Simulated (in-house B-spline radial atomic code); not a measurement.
# Np⁷⁺: binding energies from hole states

Wanted: ΔSCF binding energies of Np⁷⁺.

The numbers are computed with in-house B-spline radial atomic code version 1 (Dirac-Hartree-Fock, average of configuration, Fermi nucleus, basis-set limit), except any that are marked as measured or tabulated.

## 1. Starting point

| Property | Result |
| --- | --- |
| element | neptunium (Z = 93) |
| charge | +7 |
| electrons | 86 |
| configuration | [Xe] 4f14 5d10 5f1 6s2 6p5 |
| Hamiltonian | Dirac-Coulomb |
| nucleus | Fermi, rms radius 5.744 fm |

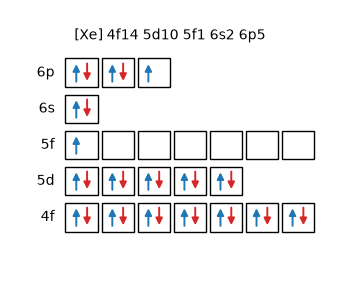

Outer shells as boxes.

The boxes draw the filling by Hund's rule, which heavy ions in jj coupling don't follow; these runs average over all states of the configuration.

Settings of the run:

```ini
Z = 93
electrons = 86.0
configuration = [Xe] 4f14 5d10 5f1 6s2 6p5
hamiltonian = dirac
method = hf
spin_polarised = False
nucleus = fermi
rms_radius = 5.743554869145866
mass_number = 237
atomic_mass = 237.04817164
speed_of_light = 137.035999084
```

The reference is known from an earlier run: -28836.957449 hartree in all. Up to eight levels, counted from the top:

| orbital | occupation | energy (eV) | <r> (bohr) |
| --- | --- | --- | --- |
| 5p3/2 | 4 | -321.78 | 0.7539 |
| 5d3/2 | 4 | -215.12 | 0.8340 |
| 5d5/2 | 6 | -205.76 | 0.8594 |
| 6s1/2 | 2 | -142.13 | 1.367 |
| 6p1/2 | 1.66667 | -117.89 | 1.469 |
| 6p3/2 | 3.33333 | -104.35 | 1.618 |
| 5f5/2 | 0.428571 | -97.610 | 1.131 |
| 5f7/2 | 0.571429 | -96.454 | 1.147 |

## 2. The 5s hole

Settings of the run:

```ini
Z = 93
electrons = 85.0
configuration = 1s2 2s2 2p6 3s2 3p6 3d10 4s2 4p6 4d10 4f14 5s1 5p6 5d10 5f1 6s2 6p5
hamiltonian = dirac
method = hf
spin_polarised = False
nucleus = fermi
rms_radius = 5.743554869145866
mass_number = 237
atomic_mass = 237.04817164
speed_of_light = 137.035999084
```

## 3. The 5p1/2 hole

In configurations, a minus sign after the shell means j = l − 1/2 and a plus sign j = l + 1/2; the count of electrons follows.

Settings: those of step 2 with these lines changed.

```diff
@@ -2,3 +2,3 @@
 electrons = 85.0
-configuration = 1s2 2s2 2p6 3s2 3p6 3d10 4s2 4p6 4d10 4f14 5s1 5p6 5d10 5f1 6s2 6p5
+configuration = 1s2 2s2 2p6 3s2 3p6 3d10 4s2 4p6 4d10 4f14 5s2 5p-1 5p+4 5d10 5f1 6s2 6p5
 hamiltonian = dirac
```

## 4. The 5p3/2 hole

Settings of the run:

```ini
Z = 93
electrons = 85.0
configuration = 1s2 2s2 2p6 3s2 3p6 3d10 4s2 4p6 4d10 4f14 5s2 5p-2 5p+3 5d10 5f1 6s2 6p5
hamiltonian = dirac
method = hf
spin_polarised = False
nucleus = fermi
rms_radius = 5.743554869145866
mass_number = 237
atomic_mass = 237.04817164
speed_of_light = 137.035999084
```

## 5. The 5d3/2 hole

Settings of the run:

```ini
Z = 93
electrons = 85.0
configuration = 1s2 2s2 2p6 3s2 3p6 3d10 4s2 4p6 4d10 4f14 5s2 5p6 5d-3 5d+6 5f1 6s2 6p5
hamiltonian = dirac
method = hf
spin_polarised = False
nucleus = fermi
rms_radius = 5.743554869145866
mass_number = 237
atomic_mass = 237.04817164
speed_of_light = 137.035999084
```

## 6. The 5d5/2 hole

Settings of the run:

```ini
Z = 93
electrons = 85.0
configuration = 1s2 2s2 2p6 3s2 3p6 3d10 4s2 4p6 4d10 4f14 5s2 5p6 5d-4 5d+5 5f1 6s2 6p5
hamiltonian = dirac
method = hf
spin_polarised = False
nucleus = fermi
rms_radius = 5.743554869145866
mass_number = 237
atomic_mass = 237.04817164
speed_of_light = 137.035999084
```

## 7. The 5f hole

Settings of the run:

```ini
Z = 93
electrons = 85.0
configuration = 1s2 2s2 2p6 3s2 3p6 3d10 4s2 4p6 4d10 4f14 5s2 5p6 5d10 6s2 6p5
hamiltonian = dirac
method = hf
spin_polarised = False
nucleus = fermi
rms_radius = 5.743554869145866
mass_number = 237
atomic_mass = 237.04817164
speed_of_light = 137.035999084
```

## 8. The 6s hole

Settings: those of step 7 with these lines changed.

```diff
@@ -2,3 +2,3 @@
 electrons = 85.0
-configuration = 1s2 2s2 2p6 3s2 3p6 3d10 4s2 4p6 4d10 4f14 5s2 5p6 5d10 6s2 6p5
+configuration = 1s2 2s2 2p6 3s2 3p6 3d10 4s2 4p6 4d10 4f14 5s2 5p6 5d10 5f1 6s1 6p5
 hamiltonian = dirac
```

## 9. The 6p hole

Settings: those of step 8 with these lines changed.

```diff
@@ -2,3 +2,3 @@
 electrons = 85.0
-configuration = 1s2 2s2 2p6 3s2 3p6 3d10 4s2 4p6 4d10 4f14 5s2 5p6 5d10 5f1 6s1 6p5
+configuration = 1s2 2s2 2p6 3s2 3p6 3d10 4s2 4p6 4d10 4f14 5s2 5p6 5d10 5f1 6s2 6p4
 hamiltonian = dirac
```

**Question.** What does each hole state cost in eV, and how does that compare with the orbital energies or single holes?

**Answer**, as computed:

| hole | ΔSCF (eV) | with Breit, QED, recoil (eV) | −ε of the parent (eV) | −ε less ΔSCF (eV) |
| --- | --- | --- | --- | --- |
| 5s | 447.84 | 446.59 | 451.98 | 4.14 |
| 5p1/2 | 378.29 | 377.25 | 382.22 | 3.93 |
| 5p3/2 | 318.56 | 318.17 | 321.78 | 3.22 |
| 5d3/2 | 212.32 | 212.24 | 215.12 | 2.80 |
| 5d5/2 | 203.14 | 203.18 | 205.76 | 2.62 |
| 5f | 95.609 | 95.780 | - | - |
| 6s | 141.50 | 141.22 | 142.13 | 0.62 |
| 6p | 108.40 | 108.28 | - | - |

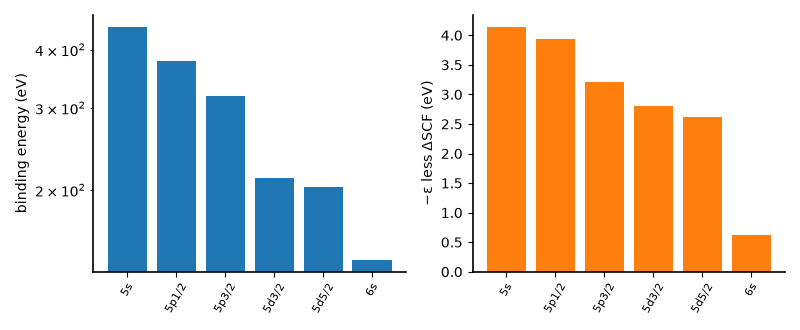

Binding energies (left) and their distance from the parent's orbital energies (right).

**Reading.** Koopmans' values overshoot, as they freeze the orbitals; relaxation lowers the cost by 4.1 eV for 5s and 0.62 eV for 6s. Two partly filled shells share a symmetry and can mix in the average, which may lower the energy, in these hole states: 5p1/2; 5p3/2. A dash stands where an open shell is averaged over j, so that no single parent level belongs to the hole. Values are for the free ion, measured from the vacuum level.

Run times: 9 timed runs behind this took 1 to 1.5 s of wall time each (median 1.2 s), on one thread (processor not recorded).
